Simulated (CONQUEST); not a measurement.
## AlN: single-point calculation at one volume of an equation of state

AlN (F-43m, 4 atoms in the cell), computed with Kohn-Sham DFT of a periodic cell, PBE, PseudoDojo NC PBE, no spin polarisation (CONQUEST 1.3).

The structure derives from a Materials Project entry. It belongs to a series of runs on one base structure; here: volume scaled by 1.04.

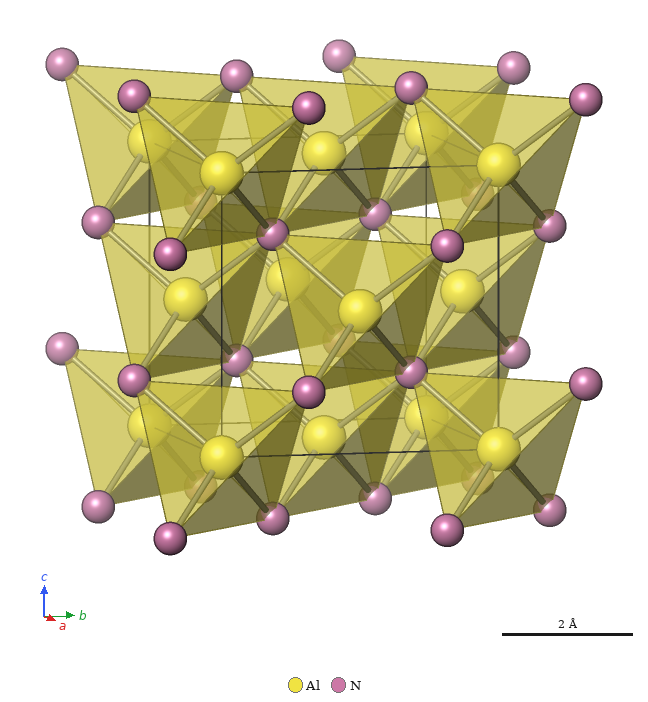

Figure 1. The structure (polyhedral view of the cell 2 times as large as that of the calculation, set on its symmetry axes, seen slightly off an axis; polyhedra are completed across the faces of the cell).

Input:
```
IO.Title AlN
IO.Coordinates coords.dat
IO.FractionalAtomicCoords T
IO.Iprint 2
IO.Iprint_init 1
General.NumberOfSpecies 2
General.PseudopotentialType hamann
AtomMove.TypeOfRun static
AtomMove.FullStress T
Grid.PointsAlongX 36
Grid.PointsAlongY 36
Grid.PointsAlongZ 48
DM.SolutionMethod diagon
Diag.MPMesh T
Diag.GammaCentred T
Diag.MPMeshX 9
Diag.MPMeshY 9
Diag.MPMeshZ 6
Diag.kT 0.00183747
minE.SCTolerance 1e-6
SC.MaxIters 100
IO.AtomChargeOutput T
%block ChemicalSpeciesLabel
1 26.980 Al
2 14.010 N
%endblock
```

Launched with:
```bash
Conquest
```

The program's output:
```
Simulation cell dimensions:     5.9135 a0 x     5.9135 a0 x     8.3629 a0

      Atomic coordinates (a0)
         Atom         X         Y         Z  Species
            1    0.0000    0.0000    0.0000        1
            2    2.9567    2.9567    4.1815        1
            3    0.0000    2.9567    6.2722        2
            4    2.9567    0.0000    2.0907        2

         Monkhorst-Pack mesh:   9 x   9 x   6 gamma-centred
        This calculation includes non-local pseudopotentials,
         with a maximum core radius of      8.23709393

    Job title: AlN
    Job to be run: static calculation

    Ground state search:
      Support functions represented with PAO basis
      1:1 PAO to SF mapping
      Non-spin-polarised electrons
      Solving for the K matrix using diagonalisation
      Using Fermi-Dirac smearing

    Integration grid size:     36 x   36 x   48

    Integration grid spacing:  0.164 a0 x 0.164 a0 x 0.174 a0

    Number of species:  2
    --------------------------------------------------------
    |   #  mass (au)  Charge (e)  SF Rad (a0)  NSF  Label  |
    --------------------------------------------------------
    |   1     26.980       3.000        8.537    4  Al     |
    |   2     14.010       5.000        5.750    4  N      |
    --------------------------------------------------------
          SCF tolerance:                 0.00000100
          SCF iterations:               100

    The functional used will be GGA PBE96

           radial cut-off to be used is taken to be max PAO cut-off radius for this species:    8.237094

           greatest ang. mom. for making density from PAOs:  1

           radial cut-off to be used is taken to be max PAO cut-off radius for this species:    5.483972

           greatest ang. mom. for making density from PAOs:  1
    Minimum blocs/proc is      972. Maximum blocs/proc is      972
    set_atom_dens: In set_atomic_density, electrons :      16.000000000000
 matrix_size & matrix_size_padH =           16          16

    Screened ion int: energy:     -17.030091813212 Ha

    new_SC_potl: Starting.  Tolerance:  0.10000E-05

    PulayMixSC: Starting Pulay mixing, A_up =  0.500 A_dn =  0.500
    PulayMixSC: Spin non-polarised calculation.
          Harris-Foulkes Energy            :       -25.624084642362096 Ha
          (TS=0 as O(N) or entropic contribution is negligible)
          DFT Total Energy                 :       -25.162153996151826 Ha
          Total number of electrons        :        15.999999999999924
    PulayMixSC: Pulay iteration     1 residual:              0.20143E-01
          Harris-Foulkes Energy            :       -25.445494288067053 Ha
          (TS=0 as O(N) or entropic contribution is negligible)
          DFT Total Energy                 :       -25.416074932496254 Ha
          Total number of electrons        :        16.000000407428693
    PulayMixSC: Pulay iteration     2 residual:              0.63929E-02
          Harris-Foulkes Energy            :       -25.434030594328835 Ha
          (TS=0 as O(N) or entropic contribution is negligible)
          DFT Total Energy                 :       -25.434003461247240 Ha
          Total number of electrons        :        15.999996604565448
    PulayMixSC: Pulay iteration     3 residual:              0.13237E-02
          Harris-Foulkes Energy            :       -25.434014801705644 Ha
          (TS=0 as O(N) or entropic contribution is negligible)
          DFT Total Energy                 :       -25.433994018538289 Ha
          Total number of electrons        :        15.999992830141720
    PulayMixSC: Pulay iteration     4 residual:              0.13539E-03
          Harris-Foulkes Energy            :       -25.434006604948650 Ha
          (TS=0 as O(N) or entropic contribution is negligible)
          DFT Total Energy                 :       -25.434006604372556 Ha
          Total number of electrons        :        15.999992991649991
    PulayMixSC: Pulay iteration     5 residual:              0.15829E-05
          Harris-Foulkes Energy            :       -25.434006605054790 Ha
          (TS=0 as O(N) or entropic contribution is negligible)
          DFT Total Energy                 :       -25.434006604587090 Ha
          Total number of electrons        :        15.999992994727783
    PulayMixSC: Pulay iteration     6 residual:              0.60454E-06
    PulayMixSC: Reached SCF tolerance of  0.60454E-06 after      6 iterations
      | Number of electrons      =        15.999993
      |* band energy as 2Tr[K.H] =        -7.702288268498825 Ha
      |  screened ion-ion energy =       -17.030091813212277 Ha
      |  Ha correction           =        -1.429345122387790 Ha
      |  XC correction           =         0.727704593691282 Ha
      |* Harris-Foulkes energy   =       -25.434006605054790 Ha
      |* DFT total energy        =       -25.434006604587090 Ha
      |  estimated accuracy      =        -0.000000000467701 Ha

    force: Forces on atoms (Ha/a0)
    force:  Atom   X              Y              Z
    force:     1   0.0000000000   0.0000000000   0.0000000000
    force:     2   0.0000000000  -0.0000000000  -0.0000000000
    force:     3   0.0000000000   0.0000000000   0.0000000000
    force:     4   0.0000000000  -0.0000000000   0.0000000000

    force: Maximum force :        0.00000000(Ha/a0) on atom         4 in z direction
    force: Force Residual:        0.00000000 Ha/a0
    force: Total stress:        -14.16884466     0.00000000     0.00000000 GPa
                             0.00000000   -14.16884466     0.00000000
                             0.00000000     0.00000000   -13.72500170
    force: Average pressure:     14.02089701 GPa

    force: Finished force
    get_E_and_F: Change in energy during last step of electronic optimisation: -0.10614E-09

    BIBLIOGRAPHY: Please consider citing the following references in the conquest.bib file

    CONQUEST:         Bowler2002pt, Miyazaki2004, Nakata2020
    Basis:            Bowler2019
    DM:               Bowler:2006xr
    Pseudopotentials: Hamann2013, Bowler2019
    XC functional:    Perdew1996
```

File coords.dat:
```
    5.9134781705     0.0000000000     0.0000000000
    0.0000000000     5.9134781705     0.0000000000
    0.0000000000     0.0000000000     8.3629210295
4
  0.0000000000   0.0000000000   0.0000000000 1 T T T
  0.5000000000   0.5000000000   0.5000000000 1 T T T
  0.0000000000   0.5000000000   0.7500000000 2 T T T
  0.5000000000   0.0000000000   0.2500000000 2 T T T
```

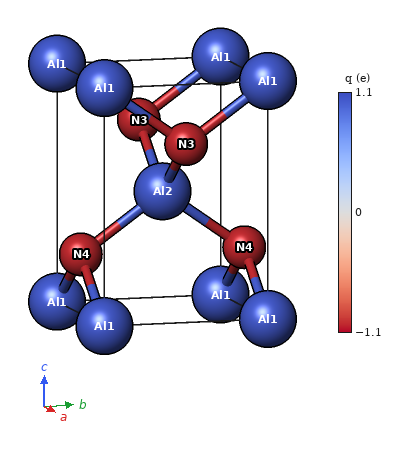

Figure 2. Mulliken charges, as the colour of each atom (ball-and-stick view of the cell of the calculation, seen slightly off an axis; atoms are numbered from 1 in the order of the input). By element: Al +1.02 and N −1.02 e.

Results in brief:

```json
{"quantity": "outcome", "value": "converged"}
{"quantity": "space group (tolerance 0.01 Å)", "value": "F-43m (216)"}
{"quantity": "electrons treated", "value": "16"}
{"quantity": "free energy", "value": "−692.0946 eV"}
{"quantity": "Fermi energy", "value": "−5.436 eV"}
{"quantity": "gap on the k-point mesh", "value": "3.63 eV"}
{"quantity": "pressure", "value": "14.02 GPa"}
{"quantity": "largest force (length of the vector)", "value": "under 0.001 eV/Å"}
{"quantity": "hardware", "value": "1 thread of Intel Xeon (Granite Rapids), 192 GiB of memory available, shared host"}
{"quantity": "wall time", "value": "14 s"}
{"quantity": "peak memory", "value": "0.25 GiB"}
```

Points of doubt noted for this run: small atomic basis. The cell is under a pressure of 14.0 GPa at this level, so it is not at its equilibrium volume.
